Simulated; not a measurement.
## Phonon calculation of SnO

System: SnO (4 atoms in the cell).
Method: DFT, LDA, all-electron LAPW, scalar-relativistic; harmonic phonons by finite displacements, no spin polarisation.

The structure derives from an entry of the Crystallography Open Database. It belongs to a series of runs on one base structure; here: volume scaled by 0.970.

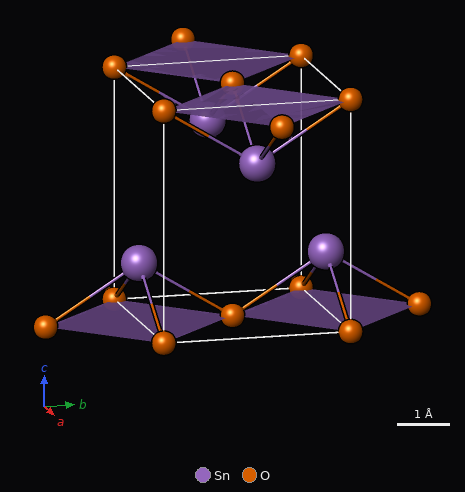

Figure 1. The input geometry (polyhedral view of the cell of the calculation, seen slightly off an axis; polyhedra are completed across the faces of the cell).

The input
```yaml
crystal:
  lattice:
    - [3.72744194389, 0.0, 0.0]
    - [0.0, 3.72744194389, 0.0]
    - [0.0, 0.0, 4.60503430079]
  atoms:
    - { symbol: Sn, position: [0.5, 0.0, 0.250997865075] }
    - { symbol: Sn, position: [0.0, 0.5, 0.749002134925] }
    - { symbol: O, position: [0.0, 0.0, 0.0] }
    - { symbol: O, position: [0.5, 0.5, 0.0] }
kpoints:
  mp_grid: { grid: [8, 8, 6] }
scf:
  occupations: { method: fermi_dirac, width: 0.1 }
hamiltonian:
  xc: lda
  pseudopotentials: { kind: all_electron, lapw: { basis_error: 0.0005 } }
phonons:
  supercell: [1, 1, 1]
```

Launched with:
```bash
dft run input.yaml --threads 1 --pin off --max-ram 3072MiB --backend cpu --events-out ev --progress --plain --runs-dir out
```

What the program printed
```
LAPW: plane waves up to 10.371 Å⁻¹, error target 5.0e-4 eV per atom; small_component_spin mean_spin; O in spheres of 0.943 Å, 8 of its electrons in bands, Dirac shells []; Sn in spheres of 1.185 Å, 32 of its electrons in bands, Dirac shells [] (how accurate: hamiltonian.pseudopotentials.lapw.basis_error, Limitations)
Engine: dft, x86_64-unknown-linux-gnu
Pseudopotentials: kind: all_electron
Pseudopotential: Sn, LAPW, valence charge 32, lapw/all_electron/scalar/gaussian/Sn, Koelling and Harmon's equation, gaussian nucleus
Pseudopotential: O, LAPW, valence charge 8, lapw/all_electron/scalar/gaussian/O, Koelling and Harmon's equation, gaussian nucleus
Functional definition: SPW92
  exchange = slater_x
  correlation = pw_c
Crystal: 4 atoms, lattice volume = 63.982 Å³
Basis set: ecut = 409.8181505128773 eV, 1223 PW (Γ), exchange–correlation at level 2
Bands: 48, of which v1, the nominal top of the filled ones, is band 40 counted from 1 (39 counted from 0)
Symmetry: 16 space group operations
k-points: 60 of 384
Non-local potential: Sn, projectors of the file, none
Non-local potential: O, projectors of the file, none
Initial density: superposition of atomic densities (chi_scale 0.1, normalization cell, long waves kept (reshape's long-wave potential 0.18 eV rms))
Initial wavefunctions: plane waves of lowest kinetic energy (no species holds an atomic orbital)
Functional: x = slater, c = lda
iter 1 solved again at ethr=9.20e-3 eV; its pass at ethr=1.00e-1 eV (dr2=7.36e0 eV) is discarded
SCF iter   1: F=—  HF=-339966.108026 eV  |F-HF|=—  |Δ(HF+E_count)|=         —  Δρ=9.36e-2  dr2=7.36e0  ethr=9.20e-3  ⟨swp⟩=2.0  Hψ=17011  notcnv=0
preconditioner: auto → Resta (q_TF=auto, 2.832 Å⁻¹)  ε∞=3.0  [insulator: Δε(μ)=0.383 eV  Ē_g=20.759 eV  σ=0.100 eV  W_gap=0.72  n_scr=28 (ndim 8)  ℏωp=29.4 eV  f_vac=0.036  D(μ)=0.04/eV (n_scr^D=0)  ε∞_Penn≈3.0]
iter 2 solved again at ethr=4.56e-4 eV; its pass at ethr=9.20e-3 eV (dr2=3.65e-1 eV) is discarded
SCF iter   2: F=—  HF=-339963.255196 eV  |F-HF|=—  |Δ(HF+E_count)|=    2.85e0  Δρ=2.47e-2  dr2=3.65e-1  ethr=4.56e-4  ⟨swp⟩=2.0  Hψ=14411  notcnv=0
preconditioner: auto → Kerker (q_TF=auto, 2.832 Å⁻¹)  [metal: Δε(μ)=0.054 eV  Ē_g=20.387 eV  σ=0.100 eV  W_gap=0.13  n_scr=28 (ndim 8)  ℏωp=29.4 eV  f_vac=0.056  D(μ)=0.44/eV (n_scr^D=0)]
SCF iter   3: F=—  HF=-339962.718406 eV  |F-HF|=—  |Δ(HF+E_count)|=   5.37e-1  Δρ=2.43e-2  dr2=4.85e-1  ethr=4.56e-4  ⟨swp⟩=3.0  Hψ=9114  notcnv=0
SCF iter   4: F=—  HF=-339962.599448 eV  |F-HF|=—  |Δ(HF+E_count)|=         —  Δρ=4.34e-3  dr2=9.58e-3  ethr=4.56e-4  ⟨swp⟩=2.1  Hψ=8034  notcnv=0
the basis was enlarged: its passes take 514.8 KiB over the memory plan, 1 of 1 planned eigensolver slots
SCF iter   5: F=—  HF=-339962.596753 eV  |F-HF|=—  |Δ(HF+E_count)|=   2.69e-3  Δρ=1.93e-3  dr2=1.65e-3  ethr=1.20e-5  ⟨swp⟩=2.0  Hψ=8170  notcnv=0
SCF iter   6: F=—  HF=-339962.594023 eV  |F-HF|=—  |Δ(HF+E_count)|=   2.73e-3  Δρ=8.25e-4  dr2=6.22e-4  ethr=2.06e-6  ⟨swp⟩=3.0  Hψ=8520  notcnv=0
SCF iter   7: F=—  HF=-339962.593960 eV  |F-HF|=—  |Δ(HF+E_count)|=   6.31e-5  Δρ=3.77e-4  dr2=1.32e-4  ethr=7.77e-7  ⟨swp⟩=2.0  Hψ=8170  notcnv=0
SCF iter   8: F=—  HF=-339962.593975 eV  |F-HF|=—  |Δ(HF+E_count)|=   1.48e-5  Δρ=2.26e-4  dr2=4.36e-5  ethr=1.65e-7  ⟨swp⟩=3.0  Hψ=8401  notcnv=0
SCF iter   9: F=—  HF=-339962.593964 eV  |F-HF|=—  |Δ(HF+E_count)|=   1.13e-5  Δρ=9.97e-5  dr2=1.04e-5  ethr=5.45e-8  ⟨swp⟩=2.0  Hψ=8170  notcnv=0
SCF iter  10: F=—  HF=-339962.593961 eV  |F-HF|=—  |Δ(HF+E_count)|=   2.73e-6  Δρ=2.23e-5  dr2=7.01e-7  ethr=1.31e-8  ⟨swp⟩=2.0  Hψ=8170  notcnv=0
SCF iter  11: F=—  HF=-339962.593961 eV  |F-HF|=—  |Δ(HF+E_count)|=   2.11e-7  Δρ=3.95e-6  dr2=2.89e-8  ethr=8.76e-10  ⟨swp⟩=2.0  Hψ=8170  notcnv=0
SCF iter  12: F=—  HF=-339962.593961 eV  |F-HF|=—  |Δ(HF+E_count)|=   5.53e-9  Δρ=1.13e-6  dr2=2.31e-9  ethr=3.62e-11  ⟨swp⟩=2.0  Hψ=8170  notcnv=0
SCF iter  13: F=-339962.593961 eV  HF=-339962.593961 eV  |F-HF|=3.49e-10  |Δ(HF+E_count)|=   1.63e-9  Δρ=4.47e-7  dr2=3.13e-10  ethr=1.50e-11 (applied; sched 2.89e-12)  ⟨swp⟩=2.0  Hψ=8170  notcnv=0
SCF 1 converged in 13 iterations: F = -339962.593961 eV  dr2 = 3.13e-10
Symmetry: 2 space group operations
k-points: 114 of 384 (time reversal used)
Initial density: handed on by an earlier stage of this run
Initial wavefunctions: plane waves of lowest kinetic energy (no species holds an atomic orbital; no wavefunctions were taken with the density)
iter 1 solved again at ethr=1.07e-7 eV; its pass at ethr=1.00e-1 eV (dr2=8.57e-5 eV) is discarded
SCF iter   1: F=—  HF=-339962.593554 eV  |F-HF|=—  |Δ(HF+E_count)|=         —  Δρ=2.71e-4  dr2=4.87e-5  ethr=1.07e-7  ⟨swp⟩=5.0  Hψ=42001  notcnv=0
preconditioner: auto → Kerker (q_TF=auto, 2.832 Å⁻¹)  [metal: Δε(μ)=0.031 eV  Ē_g=20.479 eV  σ=0.100 eV  W_gap=0.08  n_scr=28 (ndim 8)  ℏωp=29.4 eV  f_vac=0.105  D(μ)=0.28/eV (n_scr^D=0)]
SCF iter   2: F=—  HF=-339962.593547 eV  |F-HF|=—  |Δ(HF+E_count)|=   7.24e-6  Δρ=1.67e-4  dr2=3.08e-5  ethr=6.09e-8  ⟨swp⟩=2.0  Hψ=15519  notcnv=0
SCF iter   3: F=—  HF=-339962.593544 eV  |F-HF|=—  |Δ(HF+E_count)|=   3.18e-6  Δρ=1.15e-4  dr2=1.42e-5  ethr=3.84e-8  ⟨swp⟩=2.0  Hψ=15519  notcnv=0
SCF iter   4: F=—  HF=-339962.593540 eV  |F-HF|=—  |Δ(HF+E_count)|=   3.28e-6  Δρ=3.38e-5  dr2=2.41e-6  ethr=1.77e-8  ⟨swp⟩=2.0  Hψ=15519  notcnv=0
iter 5 solved again at ethr=2.78e-10 eV; its pass at ethr=3.01e-9 eV (dr2=2.23e-7 eV) is discarded
SCF iter   5: F=—  HF=-339962.593540 eV  |F-HF|=—  |Δ(HF+E_count)|=   6.21e-7  Δρ=1.41e-5  dr2=2.23e-7  ethr=2.78e-10  ⟨swp⟩=2.0  Hψ=26708  notcnv=0
SCF iter   6: F=—  HF=-339962.593540 eV  |F-HF|=—  |Δ(HF+E_count)|=   5.10e-8  Δρ=6.84e-6  dr2=5.34e-8  ethr=2.78e-10  ⟨swp⟩=2.0  Hψ=15519  notcnv=0
SCF iter   7: F=—  HF=-339962.593540 eV  |F-HF|=—  |Δ(HF+E_count)|=   2.39e-8  Δρ=2.45e-6  dr2=8.30e-9  ethr=6.68e-11  ⟨swp⟩=2.0  Hψ=15520  notcnv=0
SCF iter   8: F=—  HF=-339962.593540 eV  |F-HF|=—  |Δ(HF+E_count)|=  6.98e-10  Δρ=1.18e-6  dr2=1.48e-9  ethr=1.50e-11 (applied; sched 1.04e-11)  ⟨swp⟩=2.0  Hψ=15519  notcnv=0
SCF iter   9: F=-339962.593540 eV  HF=-339962.593540 eV  |F-HF|=2.91e-10  |Δ(HF+E_count)|=   1.22e-9  Δρ=4.42e-7  dr2=2.39e-10  ethr=1.50e-11 (applied; sched 1.85e-12)  ⟨swp⟩=2.0  Hψ=15519  notcnv=0
SCF 2 converged in 9 iterations: F = -339962.593540 eV  dr2 = 2.39e-10
iter 1 solved again at ethr=1.00e-7 eV; its pass at ethr=1.00e-1 eV (dr2=8.02e-5 eV) is discarded
SCF iter   1: F=—  HF=-339962.593554 eV  |F-HF|=—  |Δ(HF+E_count)|=         —  Δρ=2.70e-4  dr2=5.01e-5  ethr=1.00e-7  ⟨swp⟩=5.0  Hψ=42132  notcnv=0
preconditioner: auto → Kerker (q_TF=auto, 2.832 Å⁻¹)  [metal: Δε(μ)=0.170 eV  Ē_g=20.463 eV  σ=0.100 eV  W_gap=0.35  n_scr=28 (ndim 8)  ℏωp=29.4 eV  f_vac=0.103  D(μ)=0.30/eV (n_scr^D=0)]
SCF iter   2: F=—  HF=-339962.593547 eV  |F-HF|=—  |Δ(HF+E_count)|=   7.19e-6  Δρ=1.67e-4  dr2=3.16e-5  ethr=6.26e-8  ⟨swp⟩=2.0  Hψ=15519  notcnv=0
SCF iter   3: F=—  HF=-339962.593544 eV  |F-HF|=—  |Δ(HF+E_count)|=   3.27e-6  Δρ=1.14e-4  dr2=1.43e-5  ethr=3.96e-8  ⟨swp⟩=2.0  Hψ=15519  notcnv=0
SCF iter   4: F=—  HF=-339962.593540 eV  |F-HF|=—  |Δ(HF+E_count)|=   3.43e-6  Δρ=3.45e-5  dr2=2.51e-6  ethr=1.79e-8  ⟨swp⟩=2.0  Hψ=15519  notcnv=0
iter 5 solved again at ethr=2.86e-10 eV; its pass at ethr=3.14e-9 eV (dr2=2.28e-7 eV) is discarded
SCF iter   5: F=—  HF=-339962.593540 eV  |F-HF|=—  |Δ(HF+E_count)|=   6.10e-7  Δρ=1.45e-5  dr2=2.29e-7  ethr=2.86e-10  ⟨swp⟩=2.0  Hψ=26708  notcnv=0
SCF iter   6: F=—  HF=-339962.593540 eV  |F-HF|=—  |Δ(HF+E_count)|=   1.04e-7  Δρ=7.24e-6  dr2=5.89e-8  ethr=2.86e-10  ⟨swp⟩=2.0  Hψ=15519  notcnv=0
SCF iter   7: F=—  HF=-339962.593540 eV  |F-HF|=—  |Δ(HF+E_count)|=   6.05e-9  Δρ=2.57e-6  dr2=9.27e-9  ethr=7.36e-11  ⟨swp⟩=2.0  Hψ=15519  notcnv=0
SCF iter   8: F=—  HF=-339962.593540 eV  |F-HF|=—  |Δ(HF+E_count)|=   4.02e-9  Δρ=1.19e-6  dr2=1.55e-9  ethr=1.50e-11 (applied; sched 1.16e-11)  ⟨swp⟩=2.0  Hψ=15519  notcnv=0
SCF iter   9: F=-339962.593540 eV  HF=-339962.593540 eV  |F-HF|=6.40e-10  |Δ(HF+E_count)|=  7.57e-10  Δρ=4.49e-7  dr2=2.52e-10  ethr=1.50e-11 (applied; sched 1.94e-12)  ⟨swp⟩=2.0  Hψ=15519  notcnv=0
SCF 3 converged in 9 iterations: F = -339962.593540 eV  dr2 = 2.52e-10
k-points: 130 of 384 (time reversal used)
iter 1 solved again at ethr=1.79e-7 eV; its pass at ethr=1.00e-1 eV (dr2=1.43e-4 eV) is discarded
SCF iter   1: F=—  HF=-339962.593560 eV  |F-HF|=—  |Δ(HF+E_count)|=         —  Δρ=3.97e-4  dr2=1.15e-4  ethr=1.79e-7  ⟨swp⟩=4.9  Hψ=47466  notcnv=0
preconditioner: auto → Kerker (q_TF=auto, 2.832 Å⁻¹)  [metal: Δε(μ)=0.176 eV  Ē_g=20.471 eV  σ=0.100 eV  W_gap=0.35  n_scr=28 (ndim 8)  ℏωp=29.4 eV  f_vac=0.104  D(μ)=0.29/eV (n_scr^D=0)]
SCF iter   2: F=—  HF=-339962.593538 eV  |F-HF|=—  |Δ(HF+E_count)|=   2.26e-5  Δρ=2.64e-4  dr2=5.48e-5  ethr=1.44e-7  ⟨swp⟩=2.0  Hψ=17697  notcnv=0
iter 3 solved again at ethr=4.94e-9 eV; its pass at ethr=6.86e-8 eV (dr2=3.95e-6 eV) is discarded
SCF iter   3: F=—  HF=-339962.593521 eV  |F-HF|=—  |Δ(HF+E_count)|=   1.70e-5  Δρ=6.07e-5  dr2=3.95e-6  ethr=4.94e-9  ⟨swp⟩=2.0  Hψ=30749  notcnv=0
SCF iter   4: F=—  HF=-339962.593520 eV  |F-HF|=—  |Δ(HF+E_count)|=   8.78e-7  Δρ=2.62e-5  dr2=5.33e-7  ethr=4.94e-9  ⟨swp⟩=3.0  Hψ=18340  notcnv=0
SCF iter   5: F=—  HF=-339962.593520 eV  |F-HF|=—  |Δ(HF+E_count)|=   2.61e-7  Δρ=1.50e-5  dr2=1.42e-7  ethr=6.66e-10  ⟨swp⟩=3.0  Hψ=18156  notcnv=0
SCF iter   6: F=—  HF=-339962.593520 eV  |F-HF|=—  |Δ(HF+E_count)|=   7.80e-9  Δρ=6.39e-6  dr2=2.93e-8  ethr=1.78e-10  ⟨swp⟩=2.0  Hψ=17699  notcnv=0
SCF iter   7: F=—  HF=-339962.593520 eV  |F-HF|=—  |Δ(HF+E_count)|=   1.86e-9  Δρ=2.94e-6  dr2=6.97e-9  ethr=3.66e-11  ⟨swp⟩=2.3  Hψ=17749  notcnv=0
SCF iter   8: F=-339962.593520 eV  HF=-339962.593520 eV  |F-HF|=5.82e-11  |Δ(HF+E_count)|=   1.69e-9  Δρ=1.16e-6  dr2=9.57e-10  ethr=1.50e-11 (applied; sched 8.71e-12)  ⟨swp⟩=2.0  Hψ=17697  notcnv=0
SCF 4 converged in 8 iterations: F = -339962.593520 eV  dr2 = 9.57e-10
iter 1 solved again at ethr=1.86e-7 eV; its pass at ethr=1.00e-1 eV (dr2=1.49e-4 eV) is discarded
SCF iter   1: F=—  HF=-339962.593570 eV  |F-HF|=—  |Δ(HF+E_count)|=         —  Δρ=3.96e-4  dr2=1.14e-4  ethr=1.86e-7  ⟨swp⟩=4.9  Hψ=47437  notcnv=0
SCF iter   2: F=—  HF=-339962.593547 eV  |F-HF|=—  |Δ(HF+E_count)|=   2.23e-5  Δρ=2.63e-4  dr2=5.45e-5  ethr=1.43e-7  ⟨swp⟩=2.0  Hψ=17697  notcnv=0
iter 3 solved again at ethr=4.87e-9 eV; its pass at ethr=6.81e-8 eV (dr2=3.89e-6 eV) is discarded
SCF iter   3: F=—  HF=-339962.593530 eV  |F-HF|=—  |Δ(HF+E_count)|=   1.68e-5  Δρ=6.03e-5  dr2=3.89e-6  ethr=4.87e-9  ⟨swp⟩=2.0  Hψ=30755  notcnv=0
SCF iter   4: F=—  HF=-339962.593530 eV  |F-HF|=—  |Δ(HF+E_count)|=   8.73e-7  Δρ=2.59e-5  dr2=5.18e-7  ethr=4.87e-9  ⟨swp⟩=3.0  Hψ=18359  notcnv=0
SCF iter   5: F=—  HF=-339962.593529 eV  |F-HF|=—  |Δ(HF+E_count)|=   2.52e-7  Δρ=1.49e-5  dr2=1.39e-7  ethr=6.47e-10  ⟨swp⟩=3.0  Hψ=18162  notcnv=0
SCF iter   6: F=—  HF=-339962.593529 eV  |F-HF|=—  |Δ(HF+E_count)|=   8.27e-9  Δρ=6.34e-6  dr2=2.87e-8  ethr=1.74e-10  ⟨swp⟩=2.0  Hψ=17700  notcnv=0
SCF iter   7: F=—  HF=-339962.593529 eV  |F-HF|=—  |Δ(HF+E_count)|=  5.24e-10  Δρ=2.92e-6  dr2=6.88e-9  ethr=3.59e-11  ⟨swp⟩=2.4  Hψ=17753  notcnv=0
SCF iter   8: F=-339962.593529 eV  HF=-339962.593529 eV  |F-HF|=3.49e-10  |Δ(HF+E_count)|=  8.15e-10  Δρ=1.15e-6  dr2=9.41e-10  ethr=1.50e-11 (applied; sched 8.60e-12)  ⟨swp⟩=2.0  Hψ=17697  notcnv=0
SCF 5 converged in 8 iterations: F = -339962.593529 eV  dr2 = 9.41e-10
SCF converged after 13 iterations
Free energy (F): -339962.593961 eV
Harris-Foulkes:  -339962.593961 eV  (|F-HF|=3.49e-10)
Internal energy: -339962.584500 eV  (E = F + TS)
E sigma→0 (E₀):  -339962.589230 eV
Entropy (-TS):   -0.009461 eV (-2.365 meV/atom)
Fermi energy:    13.659213 eV
--- Per-component energies (eV) ---
  E_band       = -12426.010044
  E_kinetic    = 357229.187879
  E_xc         = -9145.001778
  E_electrostatic = -688046.770601  (all electrons and nuclei)
  E_smearing   = -0.009461  (= −TS)
  E_closure    = 0.000000  (closes the sum)
  E_atoms      = -339936.822067  (free atoms, spherical and without spin; not in F)
  Σ components = -339962.593961   (vs F -339962.593961, Δ=0.00e0)
  Basis errors (estimates in eV, not in F): energy 2.1e-4 per atom: plane waves 1.9e-4 (1.2e-4 summed), levels above the bands 3.3e-46, relativity 1.1e-8, radial functions 1.9e-5, core shells 1.2e-7; eigenvalues (radial functions only) 1.8e-6; not estimated: angular momenta, meshes, grids; target (lapw.basis_error) 5.0e-4; muffin-tin radii O 0.943 Å, Sn 1.185 Å
--- Forces (eV/Å), atoms counted from 1 ---
  atom   1  Sn     0.00000000     0.00000000    -0.00081144
  atom   2  Sn     0.00000000     0.00000000     0.00081144
  atom   3  O      0.00000000     0.00000000     0.00000000
  atom   4  O      0.00000000     0.00000000    -0.00000000
  max |Σ_I F_I| component: 3.47e-18 eV/Å
--- Band table (eV; the first three rows and the last of 60) ---
  k-point 0: bands = ["-489.1326", "-489.1326", "-455.1852", "-455.1852", "-455.1796", "-455.1796", "-455.1647", "-455.1647", "-455.1647", "-455.1647", "-455.1612", "-455.1612", "-115.5209", "-115.5208", "-71.4639", "-71.4639", "-71.4630", "-71.4630", "-71.4214", "-71.4199", "-8.5342", "-8.0414", "-8.0414", "-8.0218", "-7.9730", "-7.9645", "-7.8895", "-7.8844", "-7.8675", "-7.8675", "-6.9528", "-3.8193", "5.5418", "6.2684", "6.8689", "6.8689", "9.8281", "10.2251", "10.2251", "13.6463", "16.0716", "17.9967", "17.9967", "18.4257", "19.5317", "19.5317", "20.1637", "20.4506"]
  k-point 1: bands = ["-489.1326", "-489.1326", "-455.1852", "-455.1852", "-455.1796", "-455.1796", "-455.1647", "-455.1647", "-455.1647", "-455.1647", "-455.1612", "-455.1612", "-115.5209", "-115.5208", "-71.4638", "-71.4638", "-71.4631", "-71.4631", "-71.4213", "-71.4200", "-8.5259", "-8.0317", "-8.0317", "-8.0303", "-7.9677", "-7.9592", "-7.8947", "-7.8897", "-7.8788", "-7.8788", "-6.9353", "-3.8197", "4.6195", "6.9121", "6.9121", "7.5073", "9.8041", "10.2208", "10.2208", "13.4806", "15.5816", "17.2296", "17.2296", "18.3684", "20.2730", "20.4751", "20.4751", "20.6834"]
  k-point 2: bands = ["-489.1326", "-489.1326", "-455.1852", "-455.1852", "-455.1796", "-455.1796", "-455.1647", "-455.1647", "-455.1647", "-455.1647", "-455.1612", "-455.1612", "-115.5209", "-115.5208", "-71.4637", "-71.4637", "-71.4633", "-71.4633", "-71.4210", "-71.4203", "-8.5083", "-8.0482", "-8.0059", "-8.0059", "-7.9534", "-7.9447", "-7.9087", "-7.9079", "-7.9079", "-7.9042", "-6.9001", "-3.8205", "3.8354", "7.0018", "7.0018", "9.2280", "9.7571", "10.2102", "10.2102", "12.5874", "15.2198", "16.3916", "16.3916", "17.6115", "21.2192", "21.2554", "21.7017", "21.7017"]
  k-point 59: bands = ["-489.1326", "-489.1326", "-455.1852", "-455.1852", "-455.1796", "-455.1796", "-455.1647", "-455.1647", "-455.1647", "-455.1647", "-455.1612", "-455.1612", "-115.5208", "-115.5208", "-71.4638", "-71.4638", "-71.4637", "-71.4637", "-71.4206", "-71.4206", "-8.4584", "-8.4584", "-7.9744", "-7.9744", "-7.9405", "-7.9405", "-7.9352", "-7.9352", "-7.8685", "-7.8685", "-4.8090", "-4.8090", "4.0963", "4.0963", "7.3969", "7.3969", "10.4639", "10.4639", "10.9183", "10.9183", "15.6864", "15.6864", "18.0567", "18.0567", "19.4018", "19.4018", "24.3455", "24.3455"]
--- Phonons: 4 displaced members + reference (amplitude 0.01 Å, Σ member SCF iterations 34) ---
  symmetry images taken by strict's conditions (phonons.symmetry_images: auto; settled by no image being taken that strict refuses)
  ASR residual: 1.378e-3 → 0.000e0 eV/Å²; symmetrization residual: 5.499e-4 eV/Å²
  largest component of a force at the reference: 8.1e-4 eV/Å
  ASR residual per site (eV/Å²): 5.55e-4 5.55e-4 1.38e-3 1.38e-3
  Γ frequencies (cm⁻¹): 0.00 0.00 0.00 122.38 122.38 215.91 293.22 293.22 362.46 373.49 493.27 493.27
  density of states and harmonic sums: on the 17×17×14 q-mesh, interpolated from the force constants of a 1×1×1 supercell (no non-analytic term)
  largest difference from the sums on the solved wave vectors: F 5.09e-1 eV, S 7.67e-4 and C_V 2.58e-4 eV/K
  zero-point energy: 0.189326 eV/cell   skipped modes (ω ≤ 0): 3   left out of the sums: 6.18e-5 of the cell's modes: C_V's classical limit lies that fraction below 3 k_B per atom; for a crystal, a wire or a layer, F and S can be off by more, and a phonons.interpolated_qmesh denser along its periods is the remedy for the sampling
```

Summary

```json
{"quantity": "outcome", "value": "converged"}
{"quantity": "space group (tolerance 0.01 Å)", "value": "P4/nmm (129)"}
{"quantity": "electrons in bands (core shells apart)", "value": "80"}
{"quantity": "free energy", "value": "−339962.5940 eV"}
{"quantity": "Fermi energy", "value": "13.659 eV"}
{"quantity": "largest force (length of the vector)", "value": "0.001 eV/Å"}
{"quantity": "hardware", "value": "1 thread of Intel Xeon @ 2.50GHz (Skylake/Cascade Lake), 256 GiB of memory available, shared host"}
{"quantity": "wall time", "value": "21 min"}
{"quantity": "peak memory", "value": "1.2 GiB"}
```
